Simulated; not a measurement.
# SrO (Fm-3m): Sb_O, q = +1

One charge state (+1) of a substitutional impurity in SrO (Fm-3m), run in a cell of 54 host atoms with 1 O taken out and 1 Sb put in.

Program: an electronic-structure code. Level of theory: plane-wave PAW DFT, r2SCAN; relaxation and single points of a defect supercell at fixed charge in a uniform background. Results are calculated unless marked as measured.

## Step 1: Set-up

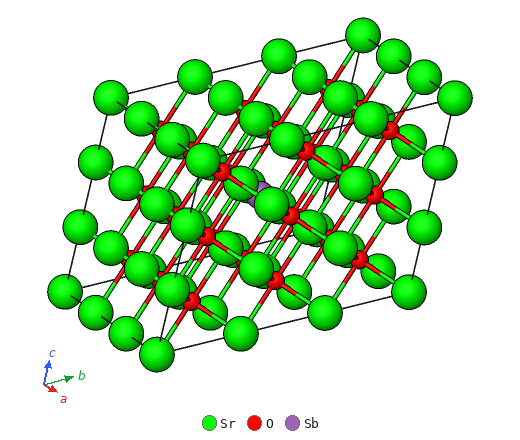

Start, viewed slightly off an axis; strontium green, oxygen red, antimony purple. Bonds to atoms that aren't drawn are left out. Some periodic images of atoms are drawn too.

The cell holds 54 atoms: 27 Sr, 26 O and 1 Sb. Its edges and angles: a = 10.947 Å, b = 10.947 Å, c = 10.947 Å, α = 60.0°, β = 60.0°, γ = 60.0°. It derives from SrO (space group Fm-3m). Nearest the centre at fractional (0.667, 0.667, 0.333): Sb52 at 0.00 Å, Sr27 at 2.58 Å, Sr33 at 2.58 Å, Sr31 at 2.58 Å, Sr43 at 2.58 Å, Sr45 at 2.58 Å, Sr49 at 2.58 Å, O46 at 3.65 Å. The cell carries charge +1.

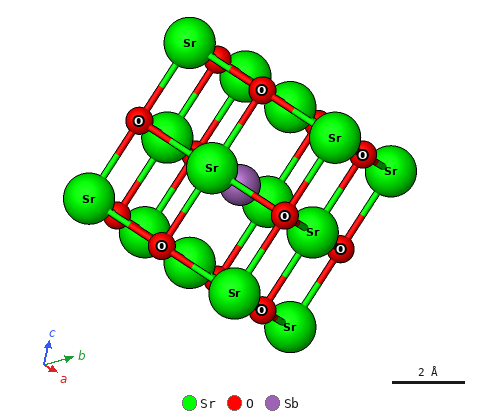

The atoms within 5 Å of the centre.

The host's dielectric constants go in as inputs: 3.86 for the electrons alone, 21.43 with the ions, computed on the host (DFPT, PBEsol, on the r2SCAN cell), and a cell off the functional's own equilibrium shifts the ionic part.

The cell's shortest repeat is 10.9 Å.

## Step 2: Relaxation, r2SCAN

Random displacements of about 0.05 Å break the site symmetry at the start, so that the relaxation can reach a distorted minimum if there is one. Forces are taken at one point at (¼, ¼, ¼). The cell holds 1 electron fewer than the neutral one, with a uniform background that keeps it neutral on the whole.

A first try with fixed occupations did not converge (60 cycles in all, 68 s). This run has a Fermi–Dirac width of 0.01 eV.

qp1.relax_smeared/input.yaml

```yaml
crystal:
  lattice:
    - [0.0, 7.74040792, 7.74040792]
    - [7.74040792, 0.0, 7.74040792]
    - [7.74040792, 7.74040792, 0.0]
  atoms:
    - { symbol: Sr, position: [0.16666667, 0.16666667, 0.16666667] }
    - { symbol: O, position: [0.0, 0.0, 0.0] }
    - { symbol: Sr, position: [0.16666667, 0.16666667, 0.5] }
    - { symbol: O, position: [0.0, 0.0, 0.33333333] }
    - { symbol: Sr, position: [0.16666667, 0.16666667, 0.83333333] }
    - { symbol: O, position: [0.0, 0.0, 0.66666667] }
    - { symbol: Sr, position: [0.16666667, 0.5, 0.16666667] }
    - { symbol: O, position: [0.0, 0.33333333, 0.0] }
    - { symbol: Sr, position: [0.16666667, 0.5, 0.5] }
    - { symbol: O, position: [0.0, 0.33333333, 0.33333333] }
    - { symbol: Sr, position: [0.16666667, 0.5, 0.83333333] }
    - { symbol: O, position: [0.0, 0.33333333, 0.66666667] }
    - { symbol: Sr, position: [0.16666667, 0.83333333, 0.16666667] }
    - { symbol: O, position: [0.0, 0.66666667, 0.0] }
    - { symbol: Sr, position: [0.16666667, 0.83333333, 0.5] }
    - { symbol: O, position: [0.0, 0.66666667, 0.33333333] }
    - { symbol: Sr, position: [0.16666667, 0.83333333, 0.83333333] }
    - { symbol: O, position: [0.0, 0.66666667, 0.66666667] }
    - { symbol: Sr, position: [0.5, 0.16666667, 0.16666667] }
    - { symbol: O, position: [0.33333333, 0.0, 0.0] }
    - { symbol: Sr, position: [0.5, 0.16666667, 0.5] }
    - { symbol: O, position: [0.33333333, 0.0, 0.33333333] }
    - { symbol: Sr, position: [0.5, 0.16666667, 0.83333333] }
    - { symbol: O, position: [0.33333333, 0.0, 0.66666667] }
    - { symbol: Sr, position: [0.5, 0.5, 0.16666667] }
    - { symbol: O, position: [0.33333333, 0.33333333, 0.0] }
    - { symbol: Sr, position: [0.5, 0.5, 0.5] }
    - { symbol: O, position: [0.33333333, 0.33333333, 0.33333333] }
    - { symbol: Sr, position: [0.5, 0.5, 0.83333333] }
    - { symbol: O, position: [0.33333333, 0.33333333, 0.66666667] }
    - { symbol: Sr, position: [0.5, 0.83333333, 0.16666667] }
    - { symbol: O, position: [0.33333333, 0.66666667, 0.0] }
    - { symbol: Sr, position: [0.5, 0.83333333, 0.5] }
    - { symbol: O, position: [0.33333333, 0.66666667, 0.33333333] }
    - { symbol: Sr, position: [0.5, 0.83333333, 0.83333333] }
    - { symbol: O, position: [0.33333333, 0.66666667, 0.66666667] }
    - { symbol: Sr, position: [0.83333333, 0.16666667, 0.16666667] }
    - { symbol: O, position: [0.66666667, 0.0, 0.0] }
    - { symbol: Sr, position: [0.83333333, 0.16666667, 0.5] }
    - { symbol: O, position: [0.66666667, 0.0, 0.33333333] }
    - { symbol: Sr, position: [0.83333333, 0.16666667, 0.83333333] }
    - { symbol: O, position: [0.66666667, 0.0, 0.66666667] }
    - { symbol: Sr, position: [0.83333333, 0.5, 0.16666667] }
    - { symbol: O, position: [0.66666667, 0.33333333, 0.0] }
    - { symbol: Sr, position: [0.83333333, 0.5, 0.5] }
    - { symbol: O, position: [0.66666667, 0.33333333, 0.33333333] }
    - { symbol: Sr, position: [0.83333333, 0.5, 0.83333333] }
    - { symbol: O, position: [0.66666667, 0.33333333, 0.66666667] }
    - { symbol: Sr, position: [0.83333333, 0.83333333, 0.16666667] }
    - { symbol: O, position: [0.66666667, 0.66666667, 0.0] }
    - { symbol: Sr, position: [0.83333333, 0.83333333, 0.5] }
    - { symbol: Sb, position: [0.66666667, 0.66666667, 0.33333333] }
    - { symbol: Sr, position: [0.83333333, 0.83333333, 0.83333333] }
    - { symbol: O, position: [0.66666667, 0.66666667, 0.66666667] }
  host:
    repeats: [3, 3, 3]
    atoms:
      - { symbol: Sr, position: [0.5, 0.5, 0.5] }
      - { symbol: O, position: [0.0, 0.0, 0.0] }
total_charge: 1
basis:
  ecutwfc: 500
  xc_grid: 2
hamiltonian:
  xc: r2scan
  pseudopotentials: { kind: paw, paw: { folder: soft_1 } }
kpoints:
  mp_grid: { grid: [1, 1, 1], shift: [0.25, 0.25, 0.25] }
scf:
  occupations: { method: fermi_dirac, width: 0.01 }
  max_iter: 60
output:
  forces: true
  charged_corrections:
    epsilon: 3.86
    static_epsilon: 21.43
    defect_position: [0.666667, 0.666667, 0.333333]
relax:
  f_tol: 0.02
  max_steps: 80
  random_displacement: { amplitude: 0.05, seed: 8929 }
checkpoint:
  write: "../qp1.relax_smeared.run"
  compress: false
  write_wavefunctions: true
  write_every: 100000
```

The run is started by

```
$ dft run input.yaml --threads 4 --pin off --max-ram 15073MiB --backend cpu --events-out ev --progress --plain --runs-dir out
```

Numbers of over 12 decimals in the logs are rounded to 6 here.

Log:

```text
[... repeated set-up lines and file paths are left out, and long positions are rounded to six places ...]
Engine: dft, aarch64-unknown-linux-gnu
Pseudopotentials: kind: paw
Pseudopotential: Sr, paw, valence charge 10, recommended cutoff 500 eV (meta_gga), soft_1/Sr.paw
Pseudopotential: O, paw, valence charge 6, recommended cutoff 500 eV (meta_gga), soft_1/O.paw
Pseudopotential: Sb, paw, valence charge 15, recommended cutoff 500 eV (meta_gga), soft_1/Sb.paw
Functional definition: r2SCAN
  parameter k0 = 0.174
  parameter k1 = 0.065
  parameter a1 = 4.9479
  exchange = r2scan_x(k0 = k0, k1 = k1, a1 = a1)
  correlation = r2scan_c
Crystal: 54 atoms, lattice volume = 927.516 Å³
Basis set: ecut = 500 eV, 23505 PW (Γ), exchange–correlation on 160×160×160 points (8 copies of the dense FFT grid, shifted against one another)
Bands: 274, of which v1, the nominal top of the filled ones, is band 220 counted from 1 (219 counted from 0)
Symmetry: 1 space group operations
k-points: 1
Non-local potential: Sr, projectors of the file, l = 0: 3, l = 1: 2, l = 2: 2
Non-local potential: O, projectors of the file, l = 0: 2, l = 1: 2, l = 2: 1
Non-local potential: Sb, projectors of the file, l = 0: 2, l = 1: 2, l = 2: 2, l = 3: 1
PAW form: soft (Blöchl's): semilocal exchange-correlation on the pseudo side does not see the compensation charge
PAW frozen core: Sr, regenerated for the run's functional (the file was generated under x = pbe(κ = 0.804, μ = 0.219515), c = pbe(β = 0.066725))
PAW frozen core: O, regenerated for the run's functional (the file was generated under x = pbe(κ = 0.804, μ = 0.219515), c = pbe(β = 0.066725))
PAW frozen core: Sb, regenerated for the run's functional (the file was generated under x = pbe(κ = 0.804, μ = 0.219515), c = pbe(β = 0.066725))
PAW one-centre angular grid: Sr, 302 points (default); XC on 160 Gauss nodes
PAW one-centre angular grid: O, 302 points (default); XC on 160 Gauss nodes
PAW one-centre angular grid: Sb, 590 points (default); XC on 160 Gauss nodes
Initial density: superposition of atomic densities (chi_scale 0.1, normalization cell, long waves kept (reshape's long-wave potential 0.34 eV rms))
Initial wavefunctions: pseudopotential atomic-orbital guess
Functional: x = r2scan, c = r2scan; τ floored in thin density (d = 2e-4 eV/Å³)
SCF iter   1: F=—  HF=-117364.477743 eV  |F-HF|=—  |Δ(HF+E_count)|=         —  Δρ=8.27e-2  dr2=7.79e1  dr2_τ=2.39e0  ethr=3.10e-3  ⟨swp⟩=10.0  Hψ=1586  notcnv=0  defer=42
preconditioner: auto → Resta (q_TF=auto, 2.409 Å⁻¹)  ε∞=3.4  [insulator: Δε(μ)=0.038 eV  Ē_g=15.213 eV  σ=0.010 eV  W_gap=0.74  n_scr=228 (ndim 8)  ℏωp=23.6 eV  f_vac=0.000  D(μ)=45.86/eV (n_scr^D=410)  ε∞_Penn≈3.4]
SCF iter   2: F=—  HF=-117357.927059 eV  |F-HF|=—  |Δ(HF+E_count)|=    6.55e0  Δρ=3.99e-2  dr2=1.77e1  dr2_τ=2.49e0  ethr=3.10e-3  ⟨swp⟩=3.0  Hψ=590  notcnv=0  defer=46
SCF iter   3: F=—  HF=-117356.373175 eV  |F-HF|=—  |Δ(HF+E_count)|=    1.55e0  Δρ=2.01e-2  dr2=4.68e0  dr2_τ=1.97e-1  ethr=3.10e-3  ⟨swp⟩=2.0  Hψ=397  notcnv=0  defer=47
SCF iter   4: F=—  HF=-117357.873836 eV  |F-HF|=—  |Δ(HF+E_count)|=    1.50e0  Δρ=2.28e-2  dr2=5.54e0  dr2_τ=3.97e-1  ethr=1.06e-3  ⟨swp⟩=3.0  Hψ=517  notcnv=0  defer=47
SCF iter   5: F=—  HF=-117357.316225 eV  |F-HF|=—  |Δ(HF+E_count)|=   5.58e-1  Δρ=1.08e-2  dr2=1.56e0  dr2_τ=4.79e-2  ethr=1.06e-3  ⟨swp⟩=2.0  Hψ=422  notcnv=0  defer=47
SCF iter   6: F=—  HF=-117357.216089 eV  |F-HF|=—  |Δ(HF+E_count)|=   1.00e-1  Δρ=8.46e-3  dr2=9.12e-1  dr2_τ=3.70e-2  ethr=3.55e-4  ⟨swp⟩=2.0  Hψ=402  notcnv=0  defer=47
SCF iter   7: F=—  HF=-117357.204357 eV  |F-HF|=—  |Δ(HF+E_count)|=   1.17e-2  Δρ=6.12e-3  dr2=4.99e-1  dr2_τ=1.95e-2  ethr=2.07e-4  ⟨swp⟩=3.0  Hψ=321  notcnv=0  defer=47
SCF iter   8: F=—  HF=-117357.183347 eV  |F-HF|=—  |Δ(HF+E_count)|=   2.10e-2  Δρ=3.65e-3  dr2=1.76e-1  dr2_τ=3.48e-3  ethr=1.13e-4  ⟨swp⟩=2.0  Hψ=230  notcnv=0  defer=47
SCF iter   9: F=—  HF=-117357.179815 eV  |F-HF|=—  |Δ(HF+E_count)|=   3.53e-3  Δρ=2.81e-3  dr2=1.03e-1  dr2_τ=3.88e-3  ethr=3.99e-5  ⟨swp⟩=2.0  Hψ=236  notcnv=0  defer=47
SCF iter  10: F=—  HF=-117357.176389 eV  |F-HF|=—  |Δ(HF+E_count)|=   3.43e-3  Δρ=9.58e-4  dr2=1.10e-2  dr2_τ=5.06e-4  ethr=2.33e-5  ⟨swp⟩=2.0  Hψ=312  notcnv=0  defer=47
SCF iter  11: F=—  HF=-117357.176391 eV  |F-HF|=—  |Δ(HF+E_count)|=   1.08e-6  Δρ=6.88e-4  dr2=6.18e-3  dr2_τ=1.60e-4  ethr=2.50e-6  ⟨swp⟩=2.0  Hψ=228  notcnv=0  defer=47
SCF iter  12: F=—  HF=-117357.178113 eV  |F-HF|=—  |Δ(HF+E_count)|=   1.72e-3  Δρ=4.67e-4  dr2=2.94e-3  dr2_τ=9.70e-5  ethr=1.41e-6  ⟨swp⟩=1.0  Hψ=274  notcnv=0  defer=47
SCF iter  13: F=—  HF=-117357.178145 eV  |F-HF|=—  |Δ(HF+E_count)|=   3.24e-5  Δρ=4.36e-4  dr2=2.47e-3  dr2_τ=9.08e-5  ethr=6.67e-7  ⟨swp⟩=2.0  Hψ=309  notcnv=0  defer=47
SCF iter  14: F=—  HF=-117357.178079 eV  |F-HF|=—  |Δ(HF+E_count)|=   6.61e-5  Δρ=1.57e-4  dr2=2.84e-4  dr2_τ=7.13e-6  ethr=5.60e-7  ⟨swp⟩=1.0  Hψ=227  notcnv=0  defer=47
SCF iter  15: F=—  HF=-117357.178087 eV  |F-HF|=—  |Δ(HF+E_count)|=   7.93e-6  Δρ=6.35e-5  dr2=4.13e-5  dr2_τ=1.68e-6  ethr=6.46e-8  ⟨swp⟩=2.0  Hψ=228  notcnv=0  defer=47
SCF iter  16: F=-117357.178084 eV  HF=-117357.178089 eV  |F-HF|=5.66e-6  |Δ(HF+E_count)|=   2.18e-6  Δρ=2.68e-5  dr2=9.23e-6  dr2_τ=6.27e-7  ethr=2.27e-9  ⟨swp⟩=3.0  Hψ=1134  notcnv=0
SCF 1 converged in 16 iterations: F = -117357.178084 eV  dr2 = 9.23e-6
  greatest PAW one-centre occupation: 0.995 electrons in one spin orbital (limit 2), on the Sb atom at site 51 (counted from 0), in its partial waves of l = 2
relax step   1: F+E_penalty+E_count = -117357.17808354 eV  Δ(F+E_penalty+E_count) = +0.000e0 eV  max|allowed force component| = 7.577e0 eV/Å  Δτ_max = 0.0000 Å  (16 SCF iters, dr2 threshold 1.00e-5 eV, accepted)
[... the SCF cycles and remarks between the steps are left out from here to the last step ...]
relax step   2: F+E_penalty+E_count = -117361.87088939 eV  Δ(F+E_penalty+E_count) = -4.693e0 eV  max|allowed force component| = 2.708e0 eV/Å  Δτ_max = 0.1949 Å  (13 SCF iters, dr2 threshold 1.00e-4 eV, accepted)
relax step   3: F+E_penalty+E_count = -117363.07652727 eV  Δ(F+E_penalty+E_count) = -1.206e0 eV  max|allowed force component| = 4.586e-1 eV/Å  Δτ_max = 0.1942 Å  (16 SCF iters, dr2 threshold 1.00e-4 eV, accepted)
relax step   4: F+E_penalty+E_count = -117363.15343519 eV  Δ(F+E_penalty+E_count) = -7.691e-2 eV  max|allowed force component| = 6.362e-2 eV/Å  Δτ_max = 0.0459 Å  (11 SCF iters, dr2 threshold 1.31e-5 eV, accepted)
relax step   5: F+E_penalty+E_count = -117363.15681678 eV  Δ(F+E_penalty+E_count) = -3.382e-3 eV  max|allowed force component| = 2.263e-2 eV/Å  Δτ_max = 0.0057 Å  (14 SCF iters, accepted)
SCF iter   1: F=—  HF=-117363.155123 eV  |F-HF|=—  |Δ(HF+E_count)|=         —  Δρ=3.03e-4  dr2=1.10e-3  dr2_τ=3.67e-3  ethr=1.22e-6  ⟨swp⟩=7.0  Hψ=726  notcnv=0  defer=48
SCF iter   2: F=—  HF=-117363.156178 eV  |F-HF|=—  |Δ(HF+E_count)|=   1.06e-3  Δρ=1.02e-3  dr2=1.55e-2  dr2_τ=2.65e-4  ethr=2.50e-7  ⟨swp⟩=3.0  Hψ=618  notcnv=0  defer=48  recentre
SCF iter   3: F=—  HF=-117363.155695 eV  |F-HF|=—  |Δ(HF+E_count)|=   4.83e-4  Δρ=1.36e-4  dr2=2.09e-4  dr2_τ=7.52e-6  ethr=2.50e-7  ⟨swp⟩=2.0  Hψ=308  notcnv=0  defer=48
SCF iter   4: F=—  HF=-117363.155692 eV  |F-HF|=—  |Δ(HF+E_count)|=   3.23e-6  Δρ=2.10e-4  dr2=6.47e-4  dr2_τ=1.19e-5  ethr=4.75e-8  ⟨swp⟩=2.0  Hψ=308  notcnv=0  defer=48  recentre
SCF iter   5: F=—  HF=-117363.155722 eV  |F-HF|=—  |Δ(HF+E_count)|=   3.03e-5  Δρ=2.63e-5  dr2=6.96e-6  dr2_τ=9.62e-7  ethr=4.75e-8  ⟨swp⟩=2.0  Hψ=306  notcnv=0  defer=48
SCF iter   6: F=—  HF=-117363.157468 eV  |F-HF|=—  |Δ(HF+E_count)|=   1.75e-3  Δρ=1.67e-5  dr2=2.77e-6  dr2_τ=1.58e-7  ethr=1.58e-9  ⟨swp⟩=2.0  Hψ=389  notcnv=0  defer=48
SCF iter   7: F=—  HF=-117363.157469 eV  |F-HF|=—  |Δ(HF+E_count)|=   4.02e-7  Δρ=3.56e-5  dr2=1.85e-5  dr2_τ=3.23e-7  ethr=6.29e-10  ⟨swp⟩=2.0  Hψ=308  notcnv=0  defer=48  recentre
SCF iter   8: F=—  HF=-117363.157468 eV  |F-HF|=—  |Δ(HF+E_count)|=   4.87e-7  Δρ=6.18e-6  dr2=4.98e-7  dr2_τ=4.74e-8  ethr=6.29e-10  ⟨swp⟩=2.0  Hψ=308  notcnv=0  defer=48
SCF iter   9: F=-117363.157468 eV  HF=-117363.157468 eV  |F-HF|=7.61e-9  |Δ(HF+E_count)|=   2.24e-8  Δρ=2.51e-6  dr2=5.37e-8  dr2_τ=3.01e-9  ethr=2.27e-11  ⟨swp⟩=4.0  Hψ=914  notcnv=0
SCF 6 converged in 9 iterations: F = -117363.157468 eV  dr2 = 5.37e-8
relax step   6: F+E_penalty+E_count = -117363.15746803 eV  Δ(F+E_penalty+E_count) = -6.512e-4 eV  max|allowed force component| = 1.190e-2 eV/Å  Δτ_max = 0.0028 Å  (9 SCF iters, accepted)
NSCF: frozen V_eff on 1 k-points
the band table was solved once a step of the walk had ended and its energy, with any forces and stress, was formed, with the checks that follow a solve (1292 applications of the Hamiltonian). They found nothing against the state; [...]
iter 1 solved again at ethr=1.24e-11 eV; its pass at ethr=3.10e-3 eV (dr2=5.44e-8 eV) is discarded
SCF iter   1: F=—  HF=-117363.157468 eV  |F-HF|=—  |Δ(HF+E_count)|=         —  Δρ=2.51e-6  dr2=5.37e-8  dr2_τ=3.01e-9  ethr=1.24e-11  ⟨swp⟩=1.0  Hψ=764  notcnv=0
SCF iter   2: F=—  HF=-117363.157468 eV  |F-HF|=—  |Δ(HF+E_count)|=   2.04e-8  Δρ=5.26e-6  dr2=3.86e-7  dr2_τ=8.98e-9  ethr=1.22e-11  ⟨swp⟩=4.0  Hψ=880  notcnv=0  recentre
SCF iter   3: F=-117363.157468 eV  HF=-117363.157468 eV  |F-HF|=1.25e-8  |Δ(HF+E_count)|=   1.21e-8  Δρ=1.90e-6  dr2=3.87e-8  dr2_τ=1.49e-9  ethr=1.22e-11  ⟨swp⟩=3.0  Hψ=887  notcnv=0
SCF 7 converged in 3 iterations: F = -117363.157468 eV  dr2 = 3.87e-8
NSCF: frozen V_eff on 1 k-points
the band table was solved once a step of the walk had ended and its energy, with any forces and stress, was formed, with the checks that follow a solve (979 applications of the Hamiltonian). They found nothing against the state; [...]
SCF converged after 3 iterations
Free energy (F): -117363.157468 eV
Harris-Foulkes:  -117363.157468 eV  (|F-HF|=1.25e-8)
Internal energy: -117363.120698 eV  (E = F + TS)
E sigma→0 (E₀):  -117363.139083 eV
Entropy (-TS):   -0.036770 eV (-0.681 meV/atom)
Fermi energy:    8.842951 eV
--- Per-component energies (eV) ---
  E_band       = -1966.078759
  E_kinetic    = 10958.302041
  E_local      = -24960.796666  (includes V_loc(G=0)·N_el)
  E_nonlocal   = 8014.955620
  E_hartree    = 6869.005854
  E_xc         = -6445.751093
  E_vxc        = -7436.138352  (∫ρ·V_xc dr)
  E_paw        = -82064.119757  (= ΣΔE_a)
  E_vpaw       = -2705.435377  (= ΣTr[D̂ρ^β])
  E_aug_tail   = 0.007169  (compensation charges beyond the density's cutoff)
  E_vtau       = 425.015063  (kinetic-family band-sum trace: ∫τ·v_τ [+ j·A + Jᵃ·Aᵃ] dr)
  E_ewald      = -29730.456477
  E_core_change = -4.267390  (= ΣΔE_core)
  E_smearing   = -0.036770  (= −TS)
  E_closure    = 0.000000  (closes the sum)
  E_deformation_potential = 18.964029  (in the stress; not in F)
  Σ components = -117363.157468   (vs F -117363.157468, Δ=0.00e0)
--- Forces (eV/Å), atoms counted from 1 ---
  atom   1  Sr    -0.00042085     0.00036075    -0.00180087
  atom   2  O     -0.00416071     0.00474613     0.00610068
  [... 24 atoms left out ...]
  atom  27  Sr     0.01193295    -0.00308194    -0.00038087
  [... 3 atoms left out ...]
  atom  31  Sr     0.00206908     0.00192862    -0.00500899
  [... 1 atom left out ...]
  atom  33  Sr     0.00595450    -0.00158929    -0.01024881
  [... 2 atoms left out ...]
  atom  36  O     -0.00431708     0.00207416     0.00712896
  [... 6 atoms left out ...]
  atom  43  Sr     0.00355352     0.00139773     0.00300470
  [... 1 atom left out ...]
  atom  45  Sr     0.00337330    -0.00007197    -0.00206359
  [... 2 atoms left out ...]
  atom  48  O     -0.00306501    -0.00056380     0.00855860
  atom  49  Sr     0.00135576     0.00001595    -0.00142101
  [... 2 atoms left out ...]
  atom  52  Sb    -0.00697924     0.00246392     0.00436506
  [... 1 atom left out ...]
  atom  54  O     -0.00421582    -0.00047179     0.00611050
  max |Σ_I F_I| component: 3.49e-3 eV/Å
--- Charged-cell corrections in eV (Makov–Payne, q = +1.000 e, ε = 21.430) ---
  F (periodic)     = -117363.157468  (uncorrected; the corrections below are reported, never added to it)
  E_corr1          = +0.099502  (monopole, q²α_M/2εL)
  F Makov-Payne    = -117363.057966  (F + E_corr1; no measured alignment; for a localised charge, not one spread in a band: unchecked)
  no potential alignment in this run, which stands beside a crystal: run the host's input off dft write-host-input, and read the two finished runs by dft place-levels (neither reads a slab, a wire or a sheet, whose cell leaves a vacuum)
--- Band table (eV) ---
  k-point 0: bands = ["-25.5442", "-25.5070", "-25.4949", "-25.4942", [... 266 left out ...] "15.7966", "15.8873", "15.8880", "15.9681"]
--- Relaxed structure (6 steps of the walk, 6 accepted, 0 SCFs on fresh bases) ---
  F+E_penalty+E_count = -117363.15746803 eV   max|allowed force component| = 1.190e-2 eV/Å
  atoms:
    - { symbol: Sr, position: [0.166186, 0.166734, 0.167747] }
    - { symbol: O, position: [0.004241, 0.005118, -0.005254] }
    [... 24 atoms left out ...]
    - { symbol: Sr, position: [0.479258, 0.478738, 0.519449] }
    [... 3 atoms left out ...]
    - { symbol: Sr, position: [0.478994, 0.853084, 0.145651] }
    [... 1 atom left out ...]
    - { symbol: Sr, position: [0.480279, 0.854230, 0.520636] }
    [... 2 atoms left out ...]
    - { symbol: O, position: [0.330353, 0.666584, 0.669284] }
    [... 6 atoms left out ...]
    - { symbol: Sr, position: [0.852340, 0.479415, 0.146154] }
    [... 1 atom left out ...]
    - { symbol: Sr, position: [0.853703, 0.480355, 0.520427] }
    [... 2 atoms left out ...]
    - { symbol: O, position: [0.666079, 0.330739, 0.669262] }
    - { symbol: Sr, position: [0.853569, 0.853790, 0.147151] }
    [... 2 atoms left out ...]
    - { symbol: Sb, position: [0.665604, 0.666870, 0.333648] }
    [... 1 atom left out ...]
    - { symbol: O, position: [0.666082, 0.666630, 0.670935] }
```

Elapsed: 2.9 min, on 4 threads of Arm Neoverse V2, shared host; peak memory 2.3 GiB.

[end of part 1 of 2]

[Logs are printed without paths, hosts, clocks, repeated set-up lines and the standing remarks that a program may print on its own settings, such as how far it seeks lower states.]

[Hosts, paths, dates, database ids (printed as entryN), source tags and the programs' standing remarks are cut or masked in the printed files.]

[A defect's name tells the site on which it was built; relaxed atoms can leave that site.]

[For some hosts the program warned that the k-mesh of the response run may be too coarse for force constants and the static dielectric constant; such warnings are not shown here.]
